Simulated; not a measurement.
# fcc Pd(111) / fcc Pt(111) interface, two mixed layers, 2x2: specific resistance, part 2 of 2

Wanted: 2AR for the fcc Pd(111) / fcc Pt(111) interface, two mixed layers, 2x2. Experiment: current-perpendicular-to-plane resistances of sputtered multilayers at 4.2 K give 2AR = 0.28 ± 0.06 fΩ m² (J. Bass, CPP magnetoresistance of magnetic multilayers: a critical review, arXiv:1511.07387 (2015), Table 10). Those interfaces are textured, rough and intermixed over some layers.

unnamed code; plane-wave DFT, PBE, PAW files; ballistic transport by layer matching (Landauer), zero bias.

So far, transmission per spin nearest the Fermi level: step 2 (transmission: mixed layers, first draw) 4.51.

**4. Transmission: mixed layers, second draw, draw 5**

This step: plane-wave DFT, PBE, PAW files; ballistic transport by layer matching (Landauer), zero bias.

System of this step: fcc Pd(111) / fcc Pt(111) interface, two mixed layers, 2x2. The cell holds 72 atoms: 36 Pd and 36 Pt. Its edges and angles: a = 5.524 Å, b = 5.524 Å, c = 40.592 Å, α = 90.0°, β = 90.0°, γ = 120.0°. It derives from Pd and Pt. Regions: Pd, 36 atoms (34 Pd and 2 Pt); Pt, 36 atoms (2 Pd and 34 Pt). The structure's axis is c.

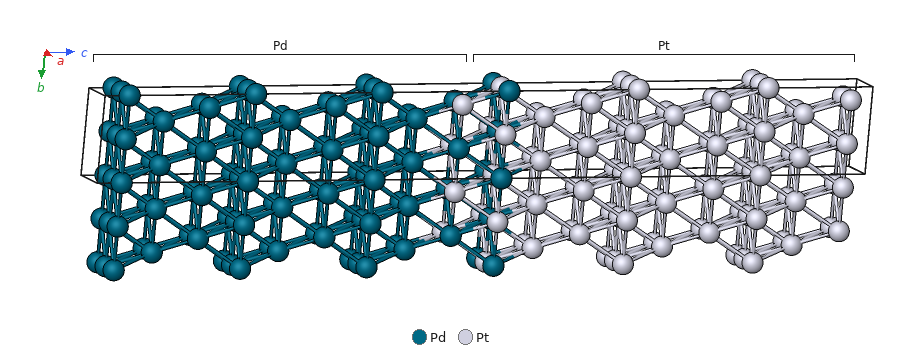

The cell of this step (palladium blue, platinum light grey). 1×2×1 cells are drawn. Some periodic images of atoms are drawn too.

The input, input.yaml:

```yaml
crystal:
  lattice:
    - [5.5236353319, 0.0, 0.0]
    - [-2.761817666, 4.7836085187, 0.0]
    - [0.0, 0.0, 40.5923077109]
  atoms:
    - { symbol: Pd, position: [0.0, 0.0, 0.0246352094] }
    - { symbol: Pd, position: [0.0, 0.5, 0.0246352094] }
    - { symbol: Pd, position: [0.5, 0.0, 0.0246352094] }
    - { symbol: Pd, position: [0.5, 0.5, 0.0246352094] }
    - { symbol: Pd, position: [0.1666666667, 0.3333333333, 0.0795080502] }
    - { symbol: Pd, position: [0.1666666667, 0.8333333333, 0.0795080502] }
    - { symbol: Pd, position: [0.6666666667, 0.3333333333, 0.0795080502] }
    - { symbol: Pd, position: [0.6666666667, 0.8333333333, 0.0795080502] }
    - { symbol: Pd, position: [0.3333333333, 0.1666666667, 0.134380891] }
    - { symbol: Pd, position: [0.3333333333, 0.6666666667, 0.134380891] }
    - { symbol: Pd, position: [0.8333333333, 0.1666666667, 0.134380891] }
    - { symbol: Pd, position: [0.8333333333, 0.6666666667, 0.134380891] }
    - { symbol: Pd, position: [0.0, 0.0, 0.1892537318] }
    - { symbol: Pd, position: [0.0, 0.5, 0.1892537318] }
    - { symbol: Pd, position: [0.5, 0.0, 0.1892537318] }
    - { symbol: Pd, position: [0.5, 0.5, 0.1892537318] }
    - { symbol: Pd, position: [0.1666666667, 0.3333333333, 0.2441265725] }
    - { symbol: Pd, position: [0.1666666667, 0.8333333333, 0.2441265725] }
    - { symbol: Pd, position: [0.6666666667, 0.3333333333, 0.2441265725] }
    - { symbol: Pd, position: [0.6666666667, 0.8333333333, 0.2441265725] }
    - { symbol: Pd, position: [0.3333333333, 0.1666666667, 0.2989994133] }
    - { symbol: Pd, position: [0.3333333333, 0.6666666667, 0.2989994133] }
    - { symbol: Pd, position: [0.8333333333, 0.1666666667, 0.2989994133] }
    - { symbol: Pd, position: [0.8333333333, 0.6666666667, 0.2989994133] }
    - { symbol: Pd, position: [0.0, 0.0, 0.3538722541] }
    - { symbol: Pd, position: [0.0, 0.5, 0.3538722541] }
    - { symbol: Pd, position: [0.5, 0.0, 0.3538722541] }
    - { symbol: Pd, position: [0.5, 0.5, 0.3538722541] }
    - { symbol: Pd, position: [0.1666666667, 0.3333333333, 0.4087450949] }
    - { symbol: Pd, position: [0.1666666667, 0.8333333333, 0.4087450949] }
    - { symbol: Pd, position: [0.6666666667, 0.3333333333, 0.4087450949] }
    - { symbol: Pd, position: [0.6666666667, 0.8333333333, 0.4087450949] }
    - { symbol: Pd, position: [0.3333333333, 0.1666666667, 0.4636179357] }
    - { symbol: Pt, position: [0.3333333333, 0.6666666667, 0.4636179357] }
    - { symbol: Pt, position: [0.8333333333, 0.1666666667, 0.4636179357] }
    - { symbol: Pd, position: [0.8333333333, 0.6666666667, 0.4636179357] }
    - { symbol: Pd, position: [0.0, 0.0, 0.5191734912] }
    - { symbol: Pt, position: [0.0, 0.5, 0.5191734912] }
    - { symbol: Pt, position: [0.5, 0.0, 0.5191734912] }
    - { symbol: Pd, position: [0.5, 0.5, 0.5191734912] }
    - { symbol: Pt, position: [0.1666666667, 0.3333333333, 0.5754117616] }
    - { symbol: Pt, position: [0.1666666667, 0.8333333333, 0.5754117616] }
    - { symbol: Pt, position: [0.6666666667, 0.3333333333, 0.5754117616] }
    - { symbol: Pt, position: [0.6666666667, 0.8333333333, 0.5754117616] }
    - { symbol: Pt, position: [0.3333333333, 0.1666666667, 0.6316500319] }
    - { symbol: Pt, position: [0.3333333333, 0.6666666667, 0.6316500319] }
    - { symbol: Pt, position: [0.8333333333, 0.1666666667, 0.6316500319] }
    - { symbol: Pt, position: [0.8333333333, 0.6666666667, 0.6316500319] }
    - { symbol: Pt, position: [0.0, 0.0, 0.6878883022] }
    - { symbol: Pt, position: [0.0, 0.5, 0.6878883022] }
    - { symbol: Pt, position: [0.5, 0.0, 0.6878883022] }
    - { symbol: Pt, position: [0.5, 0.5, 0.6878883022] }
    - { symbol: Pt, position: [0.1666666667, 0.3333333333, 0.7441265725] }
    - { symbol: Pt, position: [0.1666666667, 0.8333333333, 0.7441265725] }
    - { symbol: Pt, position: [0.6666666667, 0.3333333333, 0.7441265725] }
    - { symbol: Pt, position: [0.6666666667, 0.8333333333, 0.7441265725] }
    - { symbol: Pt, position: [0.3333333333, 0.1666666667, 0.8003648429] }
    - { symbol: Pt, position: [0.3333333333, 0.6666666667, 0.8003648429] }
    - { symbol: Pt, position: [0.8333333333, 0.1666666667, 0.8003648429] }
    - { symbol: Pt, position: [0.8333333333, 0.6666666667, 0.8003648429] }
    - { symbol: Pt, position: [0.0, 0.0, 0.8566031132] }
    - { symbol: Pt, position: [0.0, 0.5, 0.8566031132] }
    - { symbol: Pt, position: [0.5, 0.0, 0.8566031132] }
    - { symbol: Pt, position: [0.5, 0.5, 0.8566031132] }
    - { symbol: Pt, position: [0.1666666667, 0.3333333333, 0.9128413835] }
    - { symbol: Pt, position: [0.1666666667, 0.8333333333, 0.9128413835] }
    - { symbol: Pt, position: [0.6666666667, 0.3333333333, 0.9128413835] }
    - { symbol: Pt, position: [0.6666666667, 0.8333333333, 0.9128413835] }
    - { symbol: Pt, position: [0.3333333333, 0.1666666667, 0.9690796538] }
    - { symbol: Pt, position: [0.3333333333, 0.6666666667, 0.9690796538] }
    - { symbol: Pt, position: [0.8333333333, 0.1666666667, 0.9690796538] }
    - { symbol: Pt, position: [0.8333333333, 0.6666666667, 0.9690796538] }
kpoints:
  mp_grid: { grid: [5, 5, 1] }
hamiltonian:
  xc: pbe
scf:
  occupations: { method: fermi_dirac, width: 0.1 }
output:
  transmission:
    leads: [[12, 16], [52, 56]]
    kmesh: [16, 16]
    e_range: [-0.06, 0.06]
    de: 0.04
  write_potential: true
  write_density: true
  volumetric_format: npy
```

Started as:

```bash
$ dft run input.yaml --threads 16 --pin off --max-ram 28672MiB --backend cpu --events-out ev --progress --plain --runs-dir out
```

Numbers of over 12 decimals in the logs are rounded to 6 here.

The log of the run:

```text
[...]
Crystal: 72 atoms, lattice volume = 1072.567 Å³
Basis set: ecut = 420 eV, 20949 PW (Γ)
Bands: 778, of which v1, the nominal top of the filled ones, is band 648 counted from 1 (647 counted from 0)
Symmetry: 4 space group operations
[...]
k-points: 9 of 25 (time reversal used)
[...]
SCF iter   1: F=—  HF=-701852.457032 eV  |F-HF|=—  |Δ(HF+E_count)|=         —  Δρ=4.88e-3  dr2=6.12e0  ethr=1.77e-3  ⟨swp⟩=5.2  Hψ=24151  notcnv=0  defer=593
[...]
SCF iter   9: F=-701852.464014 eV  HF=-701852.464014 eV  |F-HF|=1.19e-8  |Δ(HF+E_count)|=   8.73e-9  Δρ=5.72e-7  dr2=1.32e-8  ethr=7.72e-12  ⟨swp⟩=6.4  Hψ=22331  notcnv=0
SCF 1 converged in 9 iterations: F = -701852.464014 eV  dr2 = 1.32e-8
[...]
transmission: 308 of 3066 steps passed
transmission: 628 of 3066 steps passed
[...]
transmission: 3066 of 3066 steps passed
SCF converged after 9 iterations
Free energy (F): -701852.464014 eV
[...]
Internal energy: -701848.380913 eV  (E = F + TS)
E sigma→0 (E₀):  -701850.422464 eV
Entropy (-TS):   -4.083101 eV (-56.710 meV/atom)
Fermi energy:    21.698232 eV
[...]
--- Band table (eV; the first three rows and the last of 9) ---
  k-point 0: bands = [... 644 lower, 21.8817, 21.8832, 21.8916, 21.8958, 21.9038, 21.9039, 21.9276, 21.9373, ... 126 higher]
  k-point 1: bands = [... 644 lower, 21.6548, 21.6556, 21.6838, 21.6843, 21.7084, 21.7766, 21.7841, 21.8119, ... 126 higher]
  k-point 2: bands = [... 644 lower, 21.6651, 21.7024, 21.7069, 21.7175, 21.7246, 21.7263, 21.7387, 21.7433, ... 126 higher]
  k-point 8: bands = [... 644 lower, 21.6604, 21.6887, 21.7114, 21.7148, 21.7177, 21.7280, 21.7395, 21.7433, ... 126 higher]
--- Transmission ---
  basis      : 235 plane waves across, 42 finite elements along
  points     : 73, standing for a mesh of 16 x 16
[...]
channels       : 5.675781e0 a spin
[...]
channels       : 6.828125e0 a spin
[...]
junction   : crystal 0 to crystal 1, 9.49 to 29.76 Å
    transmission   : 4.529925e0 a spin
[...]
```

Wall time 6.3 min (16 threads of Arm Neoverse V2, shared host); peak memory 13 GiB; 78 min of CPU time.

This step gave:

```yaml
free_energy: -701852.4640 eV
energy_at_zero_smearing: -701850.4225 eV
transmission_per_spin_nearest_the_fermi_level: 4.530
step_of_the_upper_lead_s_potential: 3.1 meV
```

Per spin. The transmission, zone mean by energy, zero at the Fermi level:

```tsv
energy (eV)	transmission, zone mean
-0.0600	5.40
-0.0200	4.53
0.0200	4.08
0.0600	3.76
```

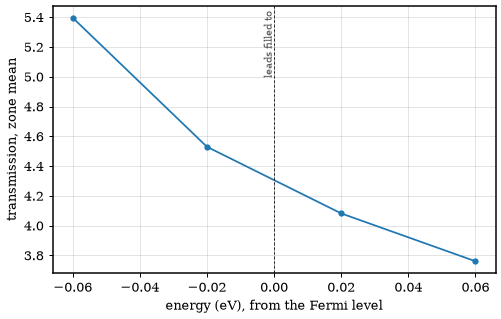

Transmission, zone mean, plotted against energy.

Over the solved energies the transmission per spin lies between 3.76 and 5.40, out of 5.52 channels of the lead on average (up to 6.91).

**5. Resistance: mixed layers, second draw**

This step: plane-wave DFT, PBE, PAW files; ballistic transport by layer matching (Landauer), zero bias; specific resistance of one interface, 1/T less the mean of the leads' 1/N.

Numbers from this step:

* area resistance: 0.1961 fΩ m²
* T over the leads' mean channel count: 0.7396
* twice the interface resistance (2AR, or 2AR* for magnets): 0.3922 fΩ m²

Twice the interface resistance is 0.392 fΩ m² here, against 0.419 in the first run; 74.0 % of the two leads' mean channel count pass, 72.7 % before.

**6. Summary of results**

* 2AR, mixed layers, first draw: 0.419 fΩ m²
* 2AR, mixed layers, second draw: 0.392 fΩ m²
* twice the interface resistance (2AR, or 2AR* for magnets), measured: 0.28 fΩ m² at 4.2 K (measured, sputtered multilayers; J. Bass, CPP magnetoresistance of magnetic multilayers: a critical review, arXiv:1511.07387 (2015), Table 10)

What this shows: One interface gives 2AR = 0.419 fΩ m² (mixed layers, first draw). The two draws give 0.42 and 0.39 fΩ m². Against the measured 0.28 fΩ m², mixed layers, first draw gives 0.419, a ratio of 1.5: fair agreement. Earlier muffin-tin calculations for two mixed layers gave 0.42 fΩ m² (same review, Table 14). The formula assumes diffuse scattering between interfaces; layers sit on ideal sites at each metal's own atomic volume. Spin-orbit coupling is left out, which matters for Pt.

[Logs are printed without paths, hosts, clocks, repeated set-up lines and the standing remarks that a program may print on its own settings, such as how far it seeks lower states.]

[Hosts, paths, dates, database ids (printed as entryN), source tags and the programs' standing remarks are cut or masked in the printed files.]
